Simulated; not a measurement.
# From HSE06 to G0W0: MgSiP2 (I-42d)

Aim: the quasiparticle gap of MgSiP2 (I-42d), starting from HSE06.

Calculated with an electronic-structure code; HSE06, then G0W0 on it, plane waves, PAW.

**Experimental background.**

- Gap 2.34 eV: optical gap from short-wave transmission cut-off at 0.53 um; UV-vis-NIR transmittance; bulk crystal (BaCl2 flux-grown crystal, polished wafer 0.5 mm thick) (“Uncovering a Vital Band Gap Mechanism of Pnictides”, 2022, pmc:9109059).

Report form: the programs' logs are mostly left out.

In doubt: masses and optical values from hybrid runs of this build are listed as unsure (step 3), which bears on the screening that GW takes from such a start.

## (1) Starting point

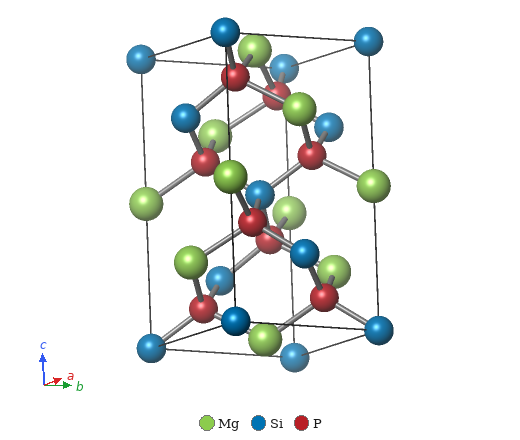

The starting structure, seen from a free direction (magnesium green, silicon blue, phosphorus red). This picture shows the conventional cell, with its axes. Bonds to atoms that aren't drawn are left out. Some periodic images of atoms are drawn too.

Geometry: measured cell, ions relaxed with LDA. The runs that relaxed it are not among those shown.

## (2) HSE06 levels on the mesh and at the corners of the zone

HSE06 mixes in a quarter of exact exchange at short range. Exchange couples all pairs of k points, which makes a full band path dear, so levels are read on the mesh and at chosen points.

This step: DFT, HSE06, plane waves, PAW; PAW set soft_1.

File input.yaml:

```yaml
crystal:
  lattice:
    - [-2.8605, 2.8605, 5.0475]
    - [2.8605, -2.8605, 5.0475]
    - [2.8605, 2.8605, -5.0475]
  atoms:
    - { symbol: Mg, position: [0.5, 0.5, 0.0] }
    - { symbol: Mg, position: [0.25, 0.75, 0.5] }
    - { symbol: Si, position: [0.0, 0.0, 0.0] }
    - { symbol: Si, position: [0.75, 0.25, 0.5] }
    - { symbol: P, position: [0.375, 0.3328759086, 0.4578759086] }
    - { symbol: P, position: [0.6671240914, 0.125, 1.0421240914] }
    - { symbol: P, position: [0.875, 0.9171240914, 0.5421240914] }
    - { symbol: P, position: [0.0828759086, 0.625, -0.0421240914] }
kpoints:
  mp_grid: { grid: [4, 4, 4] }
  band_path:
    path:
      - [0.0, 0.0, 0.0]
      - [0.0, 0.0, 0.5]
      - [0.25, 0.25, 0.25]
      - [0.0, 0.5, 0.0]
      - [0.5, 0.5, -0.5]
      - [0.33029181, 0.66970819, -0.33029181]
      - [-0.33029181, 0.33029181, 0.33029181]
      - [-0.16058362, 0.16058362, 0.5]
    npoints: 1
hamiltonian:
  xc: hse06
  pseudopotentials: { kind: paw, paw: { folder: soft_1 } }
scf:
  occupations: { method: fixed }
  n_extra_bands: 6
output:
  eigenvalues: true
```

The run is started by

```console
$ dft run input.yaml --threads 24 --pin off --max-ram 110592MiB --backend cuda --events-out ev --progress --plain --runs-dir out --devices 1 --max-vram 157GiB
```

The job ended after 5.1 s (1 × NVIDIA GB200 with 24 threads of Arm Neoverse V2, shared host; peak memory 1.3 GiB).

Numbers from this step:

```yaml
gap: 1.933 eV
valence_top_at: Γ
conduction_bottom_at: Γ
least_direct_gap: 1.933 eV
exact_exchange_fraction: 0.25
```

The gap is direct, at Γ.

## (3) The quasiparticle correction

Now the one-shot GW correction: screening in the RPA, then the self-energy of the levels asked for. This step takes PAW set soft_1 files.

This step: G0W0 on HSE06, plane waves, PAW; PAW set soft_1.

input.yaml, the sections that differ from step 2:

```yaml
kpoints:
  mp_grid: { grid: [4, 4, 4] }
scf:
  occupations: { method: fixed }
gw:
  n_empty_bands: 456
  ecut_chi: 114
  qp_bands: [v2, c2]
  qp_kpoints: band_edges
  screening: { model: contour_deformation }
# crystal, hamiltonian: as in step 2
# output: removed
```

Run time: 25 s. Hardware: 1 × NVIDIA GB200 with 24 threads; peak memory 2.1 GiB; 65 s of CPU time.

This step gave:

* bands summed: 480
* RPA ε∞ on this mesh (eigenvalues): 6.292, 6.292, 6.416
* plane waves in the screening matrix: 437
* q-points in the mesh: 64
* G0W0 gap on the mesh: 2.220 eV
* k of the valence top: 0, 0, 0
* k of the conduction bottom: 0, 0, 0
* starting gap on the mesh: 1.933 eV
* Z at the valence top: 0.7808
* Z at the conduction bottom: 0.8088
* least direct G0W0 gap on the computed points: 2.220 eV

The gap on the mesh goes from 1.93 eV to 2.22 eV, a correction of +0.29 eV. Between the two edge states, bare exchange in place of the xc potential would open the gap by 4.97 eV, and correlation takes back 4.68 eV.

Limits: finite bands, cutoff and mesh. v1 is the top filled band, c1 the lowest empty one. Levels before and after the correction, in eV, zero at the valence-band top of each column:

|  | conduction bottom | valence top |
| --- | --- | --- |
| HSE06 | 1.93 | 0.00 |
| G0W0 | 2.22 | 0.00 |

|  | level | occupation | energy (eV) |
| --- | --- | --- | --- |
| HSE06 | Γ v2 | 2 | -0.345 |
| HSE06 | Γ v1 | 2 | 0.000 |
| HSE06 | Γ c1 | 0 | 1.933 |
| HSE06 | Γ c2 | 0 | 3.133 |
| G0W0 | Γ v2 | 2 | -0.349 |
| G0W0 | Γ v1 | 2 | 0.000 |
| G0W0 | Γ c1 | 0 | 2.220 |
| G0W0 | Γ c2 | 0 | 3.470 |

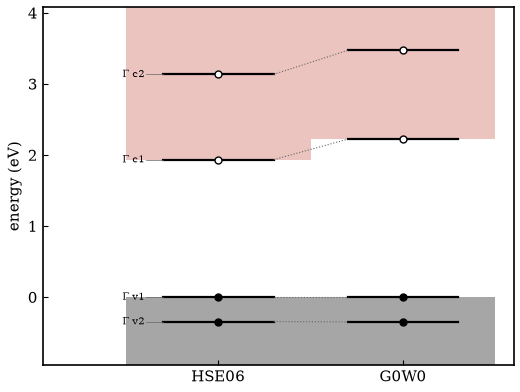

Levels before and after the correction. Shaded: valence and conduction bands. Filled marks are occupied levels, open marks empty ones.

Mean over the mesh in bins of 0.25 1/Å. The static inverse dielectric function, diagonal by length of q+G:

| length of q+G (Å⁻¹) | static inverse dielectric function, diagonal |
| --- | --- |
| 0.31 | 0.187 |
| 0.51 | 0.229 |
| 0.76 | 0.295 |
| 1.02 | 0.372 |
| 1.25 | 0.438 |
| 1.50 | 0.510 |
| 1.76 | 0.580 |
| 2.01 | 0.643 |
| 2.25 | 0.700 |
| 2.51 | 0.748 |
| 2.75 | 0.787 |
| 3.00 | 0.821 |
| 3.25 | 0.851 |
| 3.50 | 0.876 |
| 3.75 | 0.899 |
| 4.00 | 0.920 |
| 4.25 | 0.936 |
| 4.50 | 0.950 |
| 4.75 | 0.962 |
| 5.00 | 0.971 |
| 5.25 | 0.978 |
| 5.42 | 0.982 |

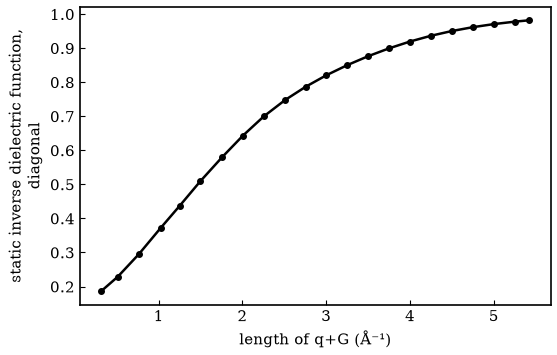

Static inverse dielectric function, diagonal, plotted against length of q+G.

How the two edges are built up, in eV (the quasiparticle level is the starting level plus Σx plus Σc less Vxc):

| run | edge | start | Σx | Σc | Vxc | Z | QP |
| --- | --- | --- | --- | --- | --- | --- | --- |
| G0W0 | valence top | 4.96 | -15.55 | 1.24 | -14.02 | 0.78 | 4.67 |
| G0W0 | conduction bottom | 6.89 | -5.29 | -3.44 | -8.73 | 0.81 | 6.89 |

For a hybrid start, Vxc holds its share of exact exchange.

## (4) What came out

* HSE06 gap: 1.93 eV, direct
* G0W0 gap on the mesh: 2.22 eV, from k = Γ to k = Γ
* GW settings: 4×4×4 mesh, 456 empty bands, screening to 114 eV, PAW set soft_1 files
* known limits: not at the basis limit

What this shows: G0W0 changes the gap by +0.29 eV, from 1.93 eV to 2.22 eV on the mesh: the valence edge shifts by −0.28 eV and the conduction edge by +0.01 eV on the run's own scale. Z is 0.78 and 0.81 at the edges, as usual for well-defined quasiparticles. The GW step took 25 s, about 5.0 times the 5.1 s of the HSE06 step. Bands and cutoff are finite, so the gap is not at the basis limit. The miss can reach some tenths of an eV and take either sign; the mesh is an error of its own. Against experiment, by G0W0@HSE06: the gap of 2.22 eV lies −0.12 eV from the measured 2.34 eV (optical, 2022). An exciton line or allowed optical edge lies below the quasiparticle gap by the binding energy; a forbidden edge can push the onset above it. The calculation has static nuclei and no excitons; a measured gap holds zero-point and thermal motion, which mostly lowers it.

[Paths, hosts, dates, memory and timing lines, banners, echoed tables and standing remarks are left out of the program output.]

[Logs are printed without paths, hosts, clocks, repeated set-up lines and the standing remarks that a program may print on its own settings, such as how far it seeks lower states.]

[Runs of the session that timed out or met a known fault of the program may be left out.]

[Cells called generated may have been cut or substituted from an entry of the Crystallography Open Database or the Materials Project.]

[Hosts, paths, dates, database ids (printed as entryN), source tags and the programs' standing remarks are cut or masked in the printed files.]
